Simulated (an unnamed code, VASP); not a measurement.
## CuO (Tenorite): VASP beside the unnamed code

Wanted: the spread between two codes on one cell, functional and k mesh.

Method: plane waves, with VASP 6.6.1 beside it; relaxation of cell and atoms at LDA, in the unnamed code.

## (1) Set-up

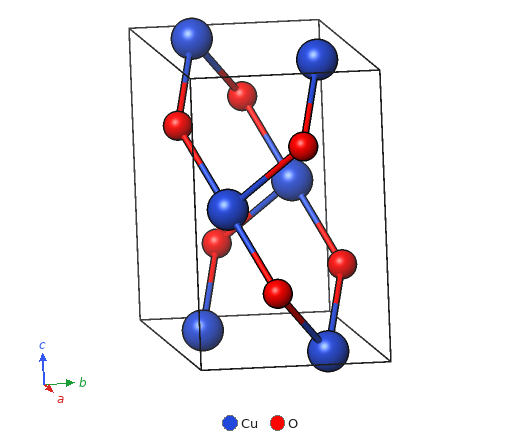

Start, viewed slightly off an axis; copper blue, oxygen red. This picture shows the conventional cell, with its axes. Some periodic images of atoms are drawn too.

Coordinates:

```xyz
4
Lattice="2.3418 -1.7113 0.0000 2.3418 1.7113 0.0000 -0.8500 0.0000 5.0579" Properties=species:S:1:pos:R:3 pbc="T T T"
Cu    1.1709    0.8557    0.0000
Cu    0.7459   -0.8557    2.5289
O     2.1293   -0.2793    1.2645
O     1.7043    0.2793    3.7934
```

## (2) VASP: relaxation of cell and atoms, LDA

The relaxed volume is the usual yardstick between codes: its relative difference is about their pressure difference at one cell divided by the bulk modulus.

Lines of VASP's logs that name or quote its potential files are left out.

INCAR reads:

```
SYSTEM = CuO
PREC = Accurate
ENCUT = 560
EDIFF = 1E-06
NELM = 100
ISMEAR = -1
SIGMA = 0.05
LREAL = .FALSE.
ALGO = Normal
GGA = CA
NBANDS = 23
LORBIT = 11
LWAVE = .FALSE.
LCHARG = .FALSE.
KPAR = 4
IBRION = 2
NSW = 60
ISIF = 3
EDIFFG = -0.01
```

POSCAR reads:

```
CuO
1.0
    2.3418500000     -1.7113000000      0.0000000000
    2.3418500000      1.7113000000      0.0000000000
   -0.8500274268      0.0000000000      5.0578693947
Cu O
2 2
Direct
    0.0000000000      0.5000000000      0.0000000000
    0.5000000000      0.0000000000      0.5000000000
    0.5816000000      0.4184000000      0.2500000000
    0.4184000000      0.5816000000      0.7500000000
```

KPOINTS reads:

```
Automatic mesh
0
Gamma
8 8 5
0 0 0
```

Potentials, in the order of the species: Cu and O (PBE family, release 64).

The run is started by

```
$ mpirun -np 4 vasp_std
```

Numbers of over 12 decimals in the logs are rounded to 6 here.

The program printed:

```text
[banner, memory and clock lines left out]
running    4 mpi-ranks, on    1 nodes
 distrk:  each k-point on    1 cores,    4 groups
 distr:  one band on    1 cores,    1 groups

 POSCAR found type information on POSCAR CuO
 POSCAR found :  2 types and       4 ions
|                                                                             |
|               ----> ADVICE to this user running VASP <----                  |
|                                                                             |
|     You enforced a specific xc type in the INCAR file but a different       |
|     [... a line on the potential file left out ...]
|     I HOPE YOU KNOW WHAT YOU ARE DOING!                                     |
|                                                                             |

 LDA part: xc-table for (Slater(with rela. corr.)+CA(PZ))
 , standard interpolation
 POSCAR, INCAR and KPOINTS ok, starting setup
 FFT: planning ... GRIDC
 FFT: planning ... GRID_SOFT
 FFT: planning ... GRID
 WAVECAR not read
 entering main loop
       N       E                     dE             d eps       ncg     rms          rms(c)
DAV:   1     0.300496372954E+03    0.30050E+03   -0.17613E+04  4518   0.248E+03
DAV:   2     0.101815624814E+02   -0.29031E+03   -0.27093E+03  4383   0.427E+02
DAV:   3    -0.280632070823E+02   -0.38245E+02   -0.36165E+02  5664   0.173E+02
DAV:   4    -0.293581054759E+02   -0.12949E+01   -0.12905E+01  5115   0.336E+01
DAV:   5    -0.293800029382E+02   -0.21897E-01   -0.21892E-01  5621   0.381E+00    0.177E+01
DAV:   6    -0.271110022186E+02    0.22690E+01   -0.47100E+01  6213   0.176E+02    0.138E+01
DAV:   7    -0.231691604105E+02    0.39418E+01   -0.11540E+01  5125   0.128E+02    0.263E+00
DAV:   8    -0.233093347785E+02   -0.14017E+00   -0.20321E+00  4481   0.102E+01    0.169E+00
DAV:   9    -0.232581902361E+02    0.51145E-01   -0.77770E-02  6866   0.664E+00    0.457E-01
DAV:  10    -0.232551163448E+02    0.30739E-02   -0.14782E-02  5818   0.154E+00    0.386E-01
DAV:  11    -0.232532011020E+02    0.19152E-02   -0.68429E-03  6525   0.770E-01    0.783E-02
DAV:  12    -0.232532253837E+02   -0.24282E-04   -0.44573E-04  5949   0.294E-01    0.576E-02
DAV:  13    -0.232531849773E+02    0.40406E-04   -0.13041E-04  6886   0.128E-01    0.407E-03
DAV:  14    -0.232531854234E+02   -0.44611E-06   -0.80473E-06  4537   0.291E-02
   1 F= -.23253185E+02 E0= -.23244387E+02  d E =-.232532E+02
[... from here on, the cycles between the ionic steps are left out ...]
   2 F= -.23276554E+02 E0= -.23268057E+02  d E =-.233683E-01
   3 F= -.23311740E+02 E0= -.23303139E+02  d E =-.585547E-01
  29 F= -.23409694E+02 E0= -.23400478E+02  d E =-.183851E-02
  30 F= -.23410007E+02 E0= -.23400723E+02  d E =-.215179E-02
  31 F= -.23410122E+02 E0= -.23400863E+02  d E =-.226696E-02
  32 F= -.23411157E+02 E0= -.23401903E+02  d E =-.103490E-02
  33 F= -.23413595E+02 E0= -.23404359E+02  d E =-.347229E-02
  34 F= -.23415772E+02 E0= -.23406609E+02  d E =-.564949E-02
  35 F= -.23415813E+02 E0= -.23406663E+02  d E =-.569100E-02
  36 F= -.23416201E+02 E0= -.23407088E+02  d E =-.388073E-03
  37 F= -.23416200E+02 E0= -.23407085E+02  d E =-.386490E-03
  38 F= -.23416201E+02 E0= -.23407087E+02  d E =-.387601E-03
 curvature:  -0.81 expect dE=-0.300E-03 dE for cont linesearch -0.274E-06
 trial: gam= 0.41672 g(F)=  0.391E-04 g(S)=  0.332E-03 ort = 0.327E-04 (trialstep = 0.969E+00)
 search vector abs. value=  0.945E-03
 bond charge predicted
       N       E                     dE             d eps       ncg     rms          rms(c)
DAV:   1    -0.234186513508E+02   -0.24496E-02   -0.10315E-01  6320   0.315E+00    0.349E-01
DAV:   2    -0.234171193670E+02    0.15320E-02   -0.42988E-03  5980   0.177E+00    0.189E-01
DAV:   3    -0.234166082137E+02    0.51115E-03   -0.13024E-03  5965   0.127E+00    0.120E-01
DAV:   4    -0.234163431176E+02    0.26510E-03   -0.52421E-04  6170   0.698E-01    0.151E-02
DAV:   5    -0.234163480812E+02   -0.49636E-05   -0.10052E-04  5374   0.104E-01    0.869E-03
DAV:   6    -0.234163472498E+02    0.83137E-06   -0.26863E-06  4355   0.416E-02
  39 F= -.23416347E+02 E0= -.23407262E+02  d E =-.146303E-03
 trial-energy change:   -0.000146  1 .order   -0.000173   -0.000373    0.000027
 step:   0.8670(harm=  0.9034)  dis= 0.00088  next Energy=   -23.416349 (dE=-0.148E-03)
 reached required accuracy - stopping structural energy minimisation
```

OUTCAR, selected parts (step 2):

```text
ion  position               nearest neighbor table
   1  0.000  0.500  0.000-   3 1.95   4 1.95   4 1.96   3 1.96
   2  0.500  0.000  0.500-   4 1.95   3 1.95   4 1.96   3 1.96
   3  0.582  0.418  0.250-   2 1.95   1 1.95   2 1.96   1 1.96
   4  0.418  0.582  0.750-   1 1.95   2 1.95   2 1.96   1 1.96

  LATTYP: Found a base centered monoclinic cell.
 ALAT       =     4.6837000000
 B/A-ratio  =     0.7307470589
 C/A-ratio  =     1.0950317057
 COS(beta)  =    -0.1657361228

 Subroutine GETGRP returns: Found  4 space group operations
 (whereof  2 operations were pure point group operations)

The static configuration has the point symmetry S_2 .
 The point group associated with its full space group is C_2h.

 Found     93 irreducible k-points:

   k-points           NKPTS =     93   k-points in BZ     NKDIM =     93   number of bands    NBANDS=     23

   dimension x,y,z NGX =    24 NGY =   24 NGZ =   40
   dimension x,y,z NGXF=    48 NGYF=   48 NGZF=   80

   ENCUT  =  560.0 eV  41.16 Ry    6.42 a.u.   5.60  5.60  9.90*2*pi/ulx,y,z

   NELECT =      34.0000    total number of electrons

 k-points in reciprocal lattice and weights: Automatic mesh
   0.00000000  0.00000000  0.00000000       0.003
   0.12500000 -0.00000000  0.00000000       0.013
   0.25000000 -0.00000000  0.00000000       0.013
   0.37500000 -0.00000000  0.00000000       0.013
   0.50000000 -0.00000000  0.00000000       0.006
   0.12500000  0.12500000 -0.00000000       0.006
   0.25000000  0.12500000  0.00000000       0.013
   0.37500000  0.12500000  0.00000000       0.013
   0.50000000  0.12500000  0.00000000       0.013
[...]
-0.12500000 -0.25000000  0.40000000       0.013
  -0.12500000 -0.12500000  0.40000000       0.006

 average (electrostatic) potential at core
       1 -65.5656       2 -65.5656       3 -70.5017       4 -70.5017

 E-fermi :   5.3877

 k-point     1 :       0.0000    0.0000    0.0000
  band No.  band energies     occupation
    ...
     12       2.7361      2.00000
     13       2.8010      2.00000
     14       2.8039      2.00000
     15       2.8857      2.00000
     16       3.3150      2.00000
     17       6.0163      0.00001
     18       6.2111      0.00000
     19       7.0515      0.00000
     20      11.5678      0.00000
     21      12.9471      0.00000
    ...

 k-point     2 :       0.1250   -0.0000    0.0000
  band No.  band energies     occupation
    ...
     12       2.7614      2.00000
     13       2.7862      2.00000
     14       3.0012      2.00000
     15       3.0400      2.00000
     16       3.3635      2.00000
     17       5.8251      0.00032
     18       6.1122      0.00000
     19       7.5546      0.00000
     20      12.1569      0.00000
     21      12.4555      0.00000
    ...

 k-point     3 :       0.2500   -0.0000    0.0000
  band No.  band energies     occupation
    ...
     12       2.6898      2.00000
     13       2.7585      2.00000
     14       3.2577      2.00000
     15       3.3337      2.00000
     16       3.4351      2.00000
     17       5.5514      0.07298
     18       6.0058      0.00001
     19       8.6265      0.00000
     20      11.1942      0.00000
     21      13.5320      0.00000
    ...

  Total       -0.0370239      0.0096133     -0.0146907      0.0000000      0.0000000     -0.0206949
  in kB       -1.4422629      0.3744874     -0.5722748      0.0000000      0.0000000     -0.8061678
  external PRESSURE =      -0.5466834 kB  Pullay stress =       0.0000000 kB

  energy-cutoff  :      560.00
  volume of cell :       41.13
      direct lattice vectors                 reciprocal lattice vectors
     2.087470026 -1.939490058  0.157416777     0.238114700 -0.257799723  0.018693696
     2.087470026  1.939490058  0.157416777     0.238114700  0.257799723  0.018693696
    -0.396420166  0.000000000  5.049481279    -0.014846376  0.000000000  0.196874598

 POSITION                                       TOTAL-FORCE (eV/Angst)
 -----------------------------------------------------------------------------------
      1.04374      0.96975      0.07871         0.000000     -0.000000      0.000000
      0.84552     -0.96975      2.60345         0.000000     -0.000000      0.000000
      1.98836     -0.00431      1.41979         0.000000      0.006156      0.000000
      1.79015      0.00431      3.94453        -0.000000     -0.006156     -0.000000
 -----------------------------------------------------------------------------------
    total drift:                                0.000000      0.000000     -0.000000

  FREE ENERGIE OF THE ION-ELECTRON SYSTEM (eV)
  ---------------------------------------------------
  free  energy   TOTEN  =       -23.4163472498 eV

  energy  without entropy=      -23.3981765668  energy(sigma->0) =      -23.40726191

 reached required accuracy - stopping structural energy minimisation

 total charge
# of ion       s       p       d       tot
------------------------------------------
    1        0.427   0.456   9.148  10.031
    2        0.427   0.456   9.148  10.031
    3        1.565   3.390   0.000   4.955
    4        1.565   3.390   0.000   4.955
--------------------------------------------------
tot          3.985   7.692  18.295  29.972

[... 3 further parts left out ...]
```

CONTCAR:

```
CuO
   1.00000000000000
     2.0874700264288415   -1.9394900579580663    0.1574167769084104
     2.0874700264288415    1.9394900579580663    0.1574167769084104
    -0.3964201655833319    0.0000000000000000    5.0494812788962289
  Cu              O
     2     2
Direct
     0.0000000000000000    0.5000000000000000    0.0000000000000000
     0.5000000000000000    0.0000000000000000    0.5000000000000000
     0.5011100344628653    0.4988899655371342    0.2500000000000000
     0.4988899655371342    0.5011100344628653    0.7500000000000000
```

[end of part 1 of 2]

[Lines on the potential files, build, host, timing and source positions are cut from VASP's logs without a mark.]

[Logs are printed without paths, hosts, clocks, repeated set-up lines and the standing remarks that a program may print on its own settings, such as how far it seeks lower states.]

[Hosts, paths, dates, database ids (printed as entryN), source tags and the programs' standing remarks are cut or masked in the printed files.]
